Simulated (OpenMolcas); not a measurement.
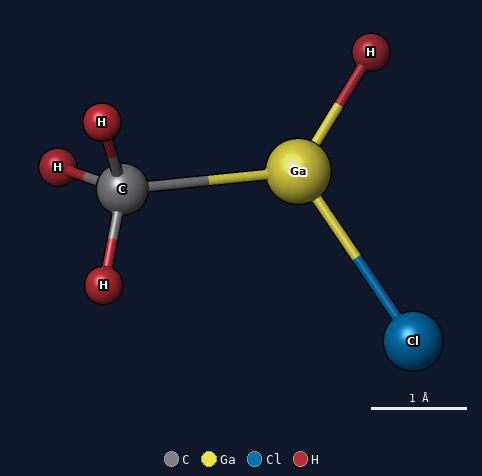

The structure (ball-and-stick view, seen at a tilt). Sticks mark near contacts.

Run report: CH₄ClGa, single-point calculation (part 1 of 3)

CH₄ClGa, multiplicity 3, SMILES [CH3][GaH][Cl], computed with M06-2X/def2-SVP, UKS (OpenMolcas 26.06).

The geometry is that of the parent species in another charge or spin state. The geometry comes from this level: PBE0-D4/def2-TZVP.

**The input**
```
>>> EXPORT MOLCAS_PRINT=2

&GATEWAY
  BASLIB=$CurrDir
  COORD
  7
  bohr
  C     -1.38044493     1.11172588    -0.37926803
  Ga     1.59927522    -1.01686163     0.06746322
  Cl     1.63461310    -3.39168045     3.38790100
  H     -0.82373162     3.09385961    -0.53630427
  H     -2.68019856     0.89497429     1.20243273
  H     -2.35440978     0.60225572    -2.12783162
  H      4.00489658    -1.29408445    -1.61439303
  BASIS=def2-SVP
  GROUP=NoSym

&SEWARD
  GRIDINPUT
  Grid=UltraFine
  End of Grid

&SCF
  UHF
  SPIN=3
  KSDFT=M062X
  THRESHOLDS=1e-10 1e-07 1e-07 1e-05
  PRORBITALS=1 2
```

Launched with:
```bash
export MOLCAS_MEM=1860
pymolcas job.input > job.log
```

**What the program printed**
```
--- Start Module: gateway ---

                                              &GATEWAY

                       available to each process: 1.9 GB of memory, 1 thread

 Basis Set     1 Label: C.DEF2-SVP
 Basis set is read from library:.
 basistype.tbl is not found

 Basis Set     2 Label: GA.DEF2-SVP
 Basis set is read from library:.
 basistype.tbl is not found

 Basis Set     3 Label: CL.DEF2-SVP
 Basis set is read from library:.
 basistype.tbl is not found

 Basis Set     4 Label: H.DEF2-SVP
 Basis set is read from library:.
 basistype.tbl is not found

++    Symmetry information:
      ---------------------

                    Character Table for C1

                             E
                    a        1  x, y, xy, Rz, z, xz, Ry, yz, Rx, I
--

++    Basis set information:
      ----------------------

      Basis set label: C.DEF2-SVP.........

      Electronic valence basis set:
      ------------------
      Associated Effective Charge   6.000000 au
      Associated Actual Charge      6.000000 au
      Nuclear Model: Point charge

      Shell  nPrim  nBasis  Cartesian Spherical Contaminant
         s       7       3        X
         p       4       2        X
         d       1       1                 X

      Basis set label: GA.DEF2-SVP.........

      Electronic valence basis set:
      ------------------
      Associated Effective Charge  31.000000 au
      Associated Actual Charge     31.000000 au
      Nuclear Model: Point charge

      Shell  nPrim  nBasis  Cartesian Spherical Contaminant
         s      14       5        X
         p      10       4        X
         d       6       3                 X

      Basis set label: CL.DEF2-SVP.........

      Electronic valence basis set:
      ------------------
      Associated Effective Charge  17.000000 au
      Associated Actual Charge     17.000000 au
      Nuclear Model: Point charge

      Shell  nPrim  nBasis  Cartesian Spherical Contaminant
         s      10       4        X
         p       7       3        X
         d       1       1                 X

      Basis set label: H.DEF2-SVP.........

      Electronic valence basis set:
      ------------------
      Associated Effective Charge   1.000000 au
      Associated Actual Charge      1.000000 au
      Nuclear Model: Point charge

      Shell  nPrim  nBasis  Cartesian Spherical Contaminant
         s       4       2        X
         p       1       1        X
--

++    Molecular structure info:
      -------------------------

                    ************************************************
                    **** Cartesian Coordinates / bohr, angstrom ****
                    ************************************************

     Center  Label                x              y              z                     x              y              z
        1      C1              -1.380445       1.111726      -0.379268             -0.730500       0.588300      -0.200700
        2      GA2              1.599275      -1.016862       0.067463              0.846300      -0.538100       0.035700
        3      CL3              1.634613      -3.391680       3.387901              0.865000      -1.794800       1.792800
        4      H4              -0.823732       3.093860      -0.536304             -0.435900       1.637200      -0.283800
        5      H5              -2.680199       0.894974       1.202433             -1.418300       0.473600       0.636300
        6      H6              -2.354410       0.602256      -2.127832             -1.245900       0.318700      -1.126000
        7      H7               4.004897      -1.294084      -1.614393              2.119300      -0.684800      -0.854300

                    ***************************************
                    *    InterNuclear Distances / bohr    *
                    ***************************************

               1 C1            2 GA2           3 CL3           4 H4            5 H5            6 H6
    1 C1       0.000000
    2 GA2      3.689063        0.000000
    3 CL3      6.600213        4.082440        0.000000
    4 H4       2.064811        4.809732        7.969007        0.000000
    5 H5       2.058669        4.822569        6.462916        3.362257        0.000000
    6 H6       2.065343        4.803383        7.892220        3.329268        3.358941        0.000000
    7 H7       6.026223        2.948306        5.919552        6.613016        7.577399        6.655862

               7 H7
    7 H7       0.000000

                    *******************************************
                    *    InterNuclear Distances / angstrom    *
                    *******************************************

               1 C1            2 GA2           3 CL3           4 H4            5 H5            6 H6
    1 C1       0.000000
    2 GA2      1.952168        0.000000
    3 CL3      3.492682        2.160334        0.000000
    4 H4       1.092651        2.545201        4.217017        0.000000
    5 H5       1.089401        2.551993        3.420028        1.779230        0.000000
    6 H6       1.092932        2.541841        4.176383        1.761773        1.777475        0.000000
    7 H7       3.188940        1.560176        3.132492        3.499457        4.009787        3.522131

               7 H7
    7 H7       0.000000

                    **************************************
                    *    Valence Bond Angles / degree    *
                    **************************************
                          Atom centers                 Phi
                      4 H4       1 C1       5 H5       109.25
                      4 H4       1 C1       6 H6       107.43
                      5 H5       1 C1       6 H6       109.07
--

            Nuclear Potential Energy            245.64399857 au

--- Stop Module: gateway /rc=_RC_ALL_IS_WELL_ ---

--- Start Module: seward ---

                                              &SEWARD

                       available to each process: 1.9 GB of memory, 1 thread

               SEWARD will generate:
                  Multipole Moment integrals up to order  2
                  Kinetic Energy integrals
                  Nuclear Attraction integrals (point charge)
                  One-Electron Hamiltonian integrals
                  Velocity integrals
                  Orbital angular momentum around (  1.2421  -1.4344   0.9628 )
                  Velocity quadrupole around (  1.2421  -1.4344   0.9628 )
                  Two-Electron Repulsion integrals

                   Integrals are discarded if absolute value <: 1.00E-14
                   Integral cutoff threshold is set to       <: 1.00E-16

            Nuclear Potential Energy            245.64399857 au

      Basis set specifications :
      Symmetry species         a
      Basis functions           84

--- Stop Module: seward /rc=_RC_ALL_IS_WELL_ ---
--- Module seward spent 3 seconds ---

--- Start Module: scf ---

                                                &SCF

                       available to each process: 1.9 GB of memory, 1 thread

++    Input section:
      --------------

      Header of the integral files:

      Cartesian coordinates in angstrom:
      -----------------------------------------------------
      No.  Label        X            Y            Z
      -----------------------------------------------------
       1   C1        -0.73050000   0.58830000  -0.20070000
       2   GA2        0.84630000  -0.53810000   0.03570000
       3   CL3        0.86500000  -1.79480000   1.79280000
       4   H4        -0.43590000   1.63720000  -0.28380000
       5   H5        -1.41830000   0.47360000   0.63630000
       6   H6        -1.24590000   0.31870000  -1.12600000
       7   H7         2.11930000  -0.68480000  -0.85430000
      -----------------------------------------------------
      Nuclear repulsion energy =  245.64399857
--

++    Orbital specifications:
      -----------------------

      Symmetry species               1
                                     a
      Frozen orbitals                0
      Start temperature = 0.500
      End temperature   = 0.010
      Temperature Factor= 0.460
      Deleted orbitals               0
      Total number of orbitals      84
      Number of basis functions     84
--

      Molecular charge                           0.000

      Numerical integration parameters
      --------------------------------
      Radial quadrature type:                         MHL
      Size of radial grid:                            99
      Lebedev angular grid:                           41
      Angular grid pruned with the crowding factor:  1.00E+10
                                 and fading factor:  1.00E+01
      Screening threshold for integral computation:   1.00E-11
      Radial quadrature accuracy:                     1.00E-25
      Maximum batch size:                             128
      AO values are stored on disk
      The same grid will be used for all iterations.

      DFT functional specifications
      -----------------------------
      Using Libxc version: 6.2.2
      Please cite the following reference:
      S. Lehtola, C. Steigemann, M. J.T. Oliveira, and M. A.L. Marques.,  SoftwareX 7, 1–5 (2018) doi:10.1016/j.softx.2017.11.002

      * Minnesota M06-2X hybrid exchange functional
        - Y. Zhao and D. G. Truhlar.,  Theor. Chem. Acc. 120, 215 (2008) doi:10.1007/s00214-007-0310-x
      * Minnesota M06-2X correlation functional
        - Y. Zhao and D. G. Truhlar.,  Theor. Chem. Acc. 120, 215 (2008) doi:10.1007/s00214-007-0310-x

++    Optimization specifications:
      ----------------------------

      SCF Algorithm: Conventional USCF
      D(i)-D(i-1) density differences are used
      Number of density matrices in core                 5
      Maximum number of NDDO SCF iterations            400
      Maximum number of HF SCF iterations              400
      Threshold for SCF energy change             1.00E-10
      Threshold for density matrix                1.00E-07
      Threshold for Fock matrix                   1.00E-07
      Threshold for linear dependence             1.00E-09
      Threshold at which DIIS is turned on        1.50E-01
      Maximum depth in the DIIS procedure                5
      Maximum depth in the BFGS Hessian update          30
      Threshold at which QNR/C2DIIS is turned on  7.50E-02
      Threshold for Norm(delta) (QNR/C2DIIS)      1.00E-05
      All orbitals punched on: UHFORB
--

      Input vectors read from INPORB
      Orbital file label: *Guess orbitals

++ Convergence information
                               UHF M062X      iterations: Energy and convergence statistics

Iter     Tot. M062X      One-elec.       Two-elec.     Energy      Max Dij or  Max Fij      DNorm      TNorm      AccCon     Time
         Energy          Energy          Energy        Change      Delta Norm                                                in Sec.

 The total and one-electron energies are shifted by a value of      2000. a.u.

   1  -418.711457255 -1865.238739405  1200.883283584   0.00E+00    3.53E-01*   1.28E+01*    1.31E+01   3.24E+02   None         3.
   2  -414.475595313 -1959.647115031  1299.527521151   4.24E+00*   1.44E-01*   3.88E-01*    1.06E+01   3.34E+02   EDIIS        3.
   3  -423.933933245 -1927.041360409  1257.463428598  -9.46E+00*   2.47E-01*   2.27E-01*    5.13E+00   3.31E+02   EDIIS        3.
   4  -424.180810449 -1896.760104163  1226.935295148  -2.47E-01*   2.08E-01*   2.00E-01*    4.10E+00   3.26E+02   EDIIS        3.
   5  -424.633272387 -1919.031159750  1248.753888796  -4.52E-01*   1.97E-01*   1.11E-01*    2.69E+00   3.30E+02   EDIIS        3.
   6  -424.841884888 -1914.957865916  1244.471982462  -2.09E-01*   5.66E-01*   1.34E-01*    2.04E+00   3.29E+02   EDIIS        3.
   7  -424.922185594 -1912.661849839  1242.095665679  -8.03E-02*   2.62E-01*   4.91E-02*    1.16E+00   3.29E+02   EDIIS        3.
   8  -424.950421070 -1915.367187668  1244.772768032  -2.82E-02*   1.51E-01*   3.21E-02*    4.23E-01   3.29E+02   EDIIS        3.
   9  -424.957667606 -1913.985977832  1243.384311659  -7.25E-03*   9.06E-02*   1.66E-02*    2.41E-01   3.29E+02   EDIIS        3.

       Fermi aufbau procedure completed!
      nOcc(alpha)=   30
      nOcc(beta) =   28

  10  -424.959594726 -1914.417596910  1243.814003618  -1.93E-03*   1.67E-02*   7.05E-03*    1.23E-01   3.29E+02   c2DIIS       3.
  11  -424.960383871 -1914.471166869  1243.866784432  -7.89E-04*   1.82E-02*   1.39E-03*    2.91E-02   3.29E+02   QNRc2DIIS    3.
  12  -424.960406709 -1914.271546243  1243.667140968  -2.28E-05*   1.55E-02*   1.41E-03*    2.20E-02   3.29E+02   QNRc2DIIS    3.
  13  -424.960437345 -1914.333770004  1243.729334093  -3.06E-05*   2.53E-02*   6.44E-04*    1.73E-02   3.29E+02   QNRc2DIIS    3.
  14  -424.960447909 -1914.437537464  1243.833090988  -1.06E-05*   4.19E-03*   7.64E-04*    2.51E-02   3.29E+02   QNRc2DIIS    2.
  15  -424.960451975 -1914.393611822  1243.789161281  -4.07E-06*   8.66E-03*   2.82E-04*    5.58E-03   3.29E+02   QNRc2DIIS    3.
  16  -424.960453744 -1914.384394672  1243.779942362  -1.77E-06*   1.42E-03*   6.38E-05*    8.96E-03   3.29E+02   QNRc2DIIS    3.
  17  -424.960453814 -1914.379105589  1243.774653209  -6.99E-08*   7.73E-04*   6.09E-05*    1.40E-03   3.29E+02   QNRc2DIIS    3.
  18  -424.960453859 -1914.381377219  1243.776924794  -4.56E-08*   8.32E-04*   2.16E-05*    8.09E-04   3.29E+02   QNRc2DIIS    3.
  19  -424.960453878 -1914.382879836  1243.778427392  -1.93E-08*   2.04E-04*   8.12E-06*    8.99E-04   3.29E+02   QNRc2DIIS    3.
  20  -424.960453881 -1914.382907794  1243.778455348  -2.03E-09*   2.59E-04*   6.22E-06*    2.20E-04   3.29E+02   QNRc2DIIS    3.
  21  -424.960453882 -1914.382568741  1243.778116292  -1.53E-09*   2.83E-05*   1.80E-06*    2.99E-04   3.29E+02   QNRc2DIIS    3.
  22  -424.960453882 -1914.382493761  1243.778041313  -8.23E-11    7.55E-06    3.70E-07*    3.44E-05   3.29E+02   QNRc2DIIS    3.
  23  -424.960453882 -1914.382509086  1243.778056637  -5.91E-12    2.28E-06    1.40E-07*    1.06E-05   3.29E+02   QNRc2DIIS    3.
  24  -424.960453882 -1914.382507150  1243.778054702  -3.18E-12    7.27E-07    6.16E-08     3.13E-06   3.29E+02   QNRc2DIIS    3.

       Convergence after  24 Iterations
--

 *****************************************************************************************************************************
 *                                             SCF/KS-DFT Program, Final results                                             *
 *                                                       Final Results                                                       *
 *****************************************************************************************************************************

::    Total KS-DFT energy                           -2424.9604538821
      One-electron energy                           -3914.3825071504
      Two-electron energy                            1243.7780547021
      Nuclear repulsion energy                        245.6439985662
      Kinetic energy (interpolated)                  2421.4532995612
      Virial theorem                                    1.0014483675
      Total spin, S(S+1)                                2.0089747943
      Total spin, S                                     1.0029886208
      Max non-diagonal density matrix element           0.0000002576
      Max non-diagonal Fock matrix element              0.0000000191

      All orbitals with orbital energies smaller than  E(LUMO)+0.5 are printed

++    Molecular orbitals:
      -------------------

      Title: UKS-DFT orbitals (alpha)

      Molecular orbitals for symmetry species 1: a
```

Run time: the OpenMolcas run behind this (7 atoms in its input) took 72 s of wall time on one thread of AMD EPYC 7R43 (Zen 3). The host was shared, so the time is rough.
